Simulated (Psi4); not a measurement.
# CCSD(T)/def2-TZVP run of CH4O (methanol)

What is the vertical ionisation energy of CH4O (methanol) at CCSD(T)/def2-TZVP? 

The results are computed with Psi4 1.11.

1 further run of the same task is left out (set aside as unsound or not needed).

**Measured values to compare with.**

From NIST CCCBDB, for the gas: vertical ionisation energy 10.96 eV.

The results are compared with them further down.

**1. The molecule**

CH4O: 6 atoms, total charge 0, spin state singlet. SMILES: `CO`. Geometry: relaxed at PBE0-D4/def2-TZVP.

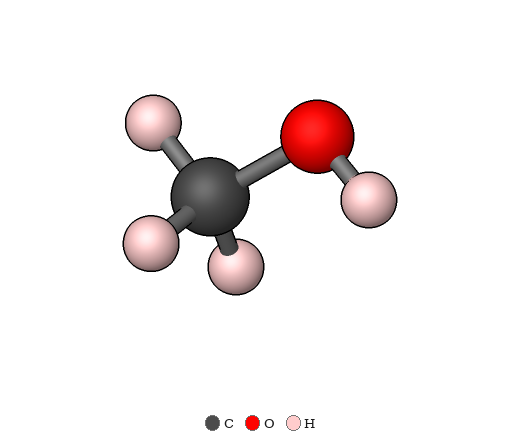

The structure, seen from a chosen angle (carbon dark grey, oxygen red, hydrogen pink).

**2. A single-point energy at CCSD(T)/def2-TZVP**

ch4o.py

```python
import psi4

psi4.set_memory(1600000000)
psi4.set_num_threads(1)
psi4.set_output_file('ch4o.out', False)

geom = psi4.geometry("""
0 1
C     -0.088400    -0.207400    -0.275700
O     -0.165000     0.316500     1.030100
H     -0.864700    -0.968400    -0.360900
H      0.878800    -0.683600    -0.479200
H     -0.272700     0.554400    -1.043400
H      0.512100     0.988500     1.129100
symmetry c1
""")

psi4.set_options(dict(reference='rhf', puream=True, e_convergence=1e-09, d_convergence=1e-08, scf_type='pk', num_frozen_docc=2))

energy_value = psi4.energy("ccsd(t)/def2-TZVP")
print(f'ccsd(t)/def2-TZVP energy: {energy_value:.10f} Eh')
```

On the command line:

```bash
$ python ch4o.py
```

ch4o.out, cut to the lines that bear on the results:

```text
[...]
  Running in c1 symmetry.
[...]
  Nuclear repulsion =   40.458002606553038
[...]
  Multiplicity = 1
[...]
  Nalpha       = 9
  Nbeta        = 9
[...]
    Number of basis functions: 86
[...]
   @RHF iter   1:  -115.01380717077949   -5.82943e-01   4.72172e-03 DIIS/ADIIS
[...]
   @RHF iter  11:  -115.09238475667271   -1.59162e-12   2.86958e-09 DIIS
[...]
    Orbital Energies [Eh]
    ---------------------
    Doubly Occupied:
       1A    -20.554388     2A    -11.269673     3A     -1.359477
       4A     -0.923529     5A     -0.692342     6A     -0.620024
       7A     -0.595085     8A     -0.501096     9A     -0.449529
[...]
  @RHF Final Energy:  -115.09238475667271
   => Energetics <=
    Nuclear Repulsion Energy =             40.4580026065530376
    One-Electron Energy =                -237.1704891287612895
    Two-Electron Energy =                  81.6201017655355372
    Total Energy =                       -115.0923847566727147
[...]
 Multipole Moments:
 ------------------------------------------------------------------------------------
     Multipole            Electronic (a.u.)      Nuclear  (a.u.)        Total (a.u.)
 ------------------------------------------------------------------------------------
 L = 1.  Multiply by 2.5417464519 to convert [e a0] to [Debye]
 Dipole X            :         -0.1694724            0.6406786            0.4712063
 Dipole Y            :          0.6018226           -0.3895885            0.2122341
 Dipole Z            :          1.6654466           -2.1569239           -0.4914773
 Magnitude           :                                                    0.7131820
[...]
      * MP2 total energy                      = -115.507544019067808
[...]
      * CCSD total energy                     = -115.527982278715527
[...]
      * CCSD(T) total energy                  = -115.541829264607600
```

The script printed:

```text
ccsd(t)/def2-TZVP energy: -115.5418292646 Eh
```

Wall time 42 s (1 thread of Intel Xeon Platinum 8259CL at 2.50GHz (Skylake/Cascade Lake), shared host); peak memory 0.77 GiB.

**3. The doublet cation**

input.json

```json
{
  "schema_name": "qcschema_input",
  "schema_version": 1,
  "molecule": {
    "schema_name": "qcschema_molecule",
    "schema_version": 2,
    "symbols": ["C", "O", "H", "H", "H", "H"],
    "geometry": [-0.16705179, -0.3919292, -0.52099749, -0.31180481, 0.59809832, 1.94660688, -1.63404618, -1.83001078, -0.68200216, 1.66069132, -1.29181678, -0.90555676, -0.51532831, 1.04766416, -1.97174024, 0.96772875, 1.86799427, 2.13368977],
    "molecular_charge": 1,
    "molecular_multiplicity": 2,
    "fix_symmetry": "c1",
    "fix_com": true,
    "fix_orientation": true
  },
  "driver": "energy",
  "model": {
    "method": "ccsd(t)",
    "basis": "def2-TZVP"
  },
  "keywords": {
    "reference": "uhf",
    "puream": true,
    "e_convergence": 1e-09,
    "d_convergence": 1e-08,
    "scf_type": "pk",
    "num_frozen_docc": 2,
    "maxiter": 100
  }
}
```

On the command line:

```bash
$ psi4 --qcschema input.json -n 1 --memory 1600MB
```

stdout, cut to the lines that bear on the results:

```text
[...]
  Running in c1 symmetry.
[...]
  Nuclear repulsion =   40.458002640286594
[...]
  Multiplicity = 2
[...]
  Nalpha       = 9
  Nbeta        = 8
[...]
    Number of basis functions: 86
[...]
   @UHF iter   1:  -114.64608454575607   -2.15221e-01   3.26823e-03 ADIIS/DIIS
[...]
   @UHF iter  15:  -114.73612205870651   -6.73595e-12   5.46629e-09 DIIS
[...]
   @S^2 Observed:                7.618852338E-01
[...]
    Orbital Energies [Eh]
    ---------------------
    Alpha Occupied:
       1A    -21.058921     2A    -11.557087     3A     -1.845167
       4A     -1.262857     5A     -1.096467     6A     -1.089718
       7A     -0.989795     8A     -0.830550     9A     -0.820083
    Alpha Virtual:
      10A     -0.111873    11A     -0.031941    12A      0.007864
      13A      0.020874    14A      0.028050    15A      0.100390
      16A      0.101028    17A      0.201450    18A      0.260480
      19A      0.275713    20A      0.314495    21A      0.315301
      22A      0.388715    23A      0.399990    24A      0.446824
      25A      0.455096    26A      0.586501    27A      0.628723
[...]
  @UHF Final Energy:  -114.73612205870651
   => Energetics <=
    Nuclear Repulsion Energy =             40.4580026402865940
    One-Electron Energy =                -230.6395363460232204
    Two-Electron Energy =                  75.4454116470301130
    Total Energy =                       -114.7361220587065134
  UHF NO Occupations:
  HONO-2 :    7  A 1.9979029
  HONO-1 :    8  A 1.9977819
[...]
 Multipole Moments:
 ------------------------------------------------------------------------------------
     Multipole            Electronic (a.u.)      Nuclear  (a.u.)        Total (a.u.)
 ------------------------------------------------------------------------------------
 L = 1.  Multiply by 2.5417464519 to convert [e a0] to [Debye]
 Dipole X            :          3.3951617           -3.0177036            0.3774581
 Dipole Y            :         -1.6465016            2.2270422            0.5805407
 Dipole Z            :        -10.5149005           11.0212607            0.5063602
 Magnitude           :                                                    0.8578477
[...]
      * MP2 total energy                      = -115.092628728459133
[...]
      * CCSD total energy                     = -115.127381575433787
[...]
      * CCSD(T) total energy                     = -115.139717994078481
[...]
```

The result, in JSON:

```text
{
 "driver": "energy",
 "model": {
  "method": "ccsd(t)",
  "basis": "def2-TZVP"
 },
 "success": true,
 "return_result": -115.13971799407848,
 "properties": {
  "calcinfo_nbasis": 86,
  "calcinfo_nmo": 86,
  "calcinfo_nalpha": 9,
  "calcinfo_nbeta": 8,
  "calcinfo_natom": 6,
  "nuclear_repulsion_energy": 40.458002640286594,
  "return_energy": -115.13971799407848,
  "scf_one_electron_energy": -230.63953634602322,
  "scf_two_electron_energy": 75.44541164703011,
  "scf_dipole_moment": [0.37745805991488446, 0.5805406612292257, 0.5063601898898114],
  "scf_total_energy": -114.73612205870651,
  "scf_iterations": 15,
  "mp2_same_spin_correlation_energy": -0.08000193328067887,
  "mp2_opposite_spin_correlation_energy": -0.27650473647185786,
  "mp2_singles_energy": -6.634624207556466e-27,
  "mp2_doubles_energy": -0.35650666975253675,
  "mp2_correlation_energy": -0.35650666975253675,
  "mp2_total_energy": -115.09262872845913,
  "ccsd_same_spin_correlation_energy": -0.07812060253542093,
  "ccsd_opposite_spin_correlation_energy": -0.3131389141917735,
  "ccsd_singles_energy": 4.3693217949481366e-16,
  "ccsd_doubles_energy": -0.3912595167271944,
  "ccsd_correlation_energy": -0.39125951672719395,
  "ccsd_total_energy": -115.12738157543379,
  "ccsd_iterations": 18,
  "ccsd_prt_pr_correlation_energy": -0.40359593537188804,
  "ccsd_prt_pr_total_energy": -115.13971799407848
 }
}
```

Run time: 1.8 min. Hardware: 1 thread of Intel Xeon Platinum 8259CL at 2.50GHz (Skylake/Cascade Lake), shared host; peak memory 0.8 GiB.

**4. Summary of results**

At CCSD(T)/def2-TZVP, 2 core orbitals frozen:

| quantity | value |
| --- | --- |
| singlet CH4O: total energy | -115.54183 Eh |
| singlet CH4O: HOMO energy (Hartree–Fock orbitals) | -12.23 eV |
| singlet CH4O: LUMO energy (Hartree–Fock orbitals) | 3.74 eV |
| singlet CH4O: HOMO–LUMO gap (Hartree–Fock orbitals) | 15.97 eV |
| singlet CH4O: correlation energy (2 core orbitals frozen) | -449.4 mEh |
| singlet CH4O: (T) correction | -13.85 mEh |
| singlet CH4O: T1 diagnostic | 0.009 |
| doublet cation: total energy | -115.13972 Eh |
| doublet cation: HOMO energy (Hartree–Fock orbitals) (highest over α and β) | -22.05 eV |
| doublet cation: LUMO energy (Hartree–Fock orbitals) (lowest over α and β) | -7.28 eV |
| doublet cation: correlation energy (2 core orbitals frozen) | -403.6 mEh |
| doublet cation: (T) correction | -12.34 mEh |
| doublet cation: ⟨S²⟩ of the reference determinant | 0.762 |
| doublet cation: T1 diagnostic | 0.049 |
| vertical ionisation energy (to the doublet cation) | 10.942 eV |

**Reading.** The vertical ionisation energy comes to 10.94 eV (252 kcal/mol). The measured vertical value is 10.96 eV (NIST CCCBDB): this level is 0.02 eV (0.2 %) too low. The triples (singlet CH4O) make up 3.1 % of the correlation energy. The T1 diagnostic (doublet cation) of 0.049 is above the customary mark for such species, so a single reference may not serve. The triples (doublet cation) make up 3.1 % of the correlation energy.
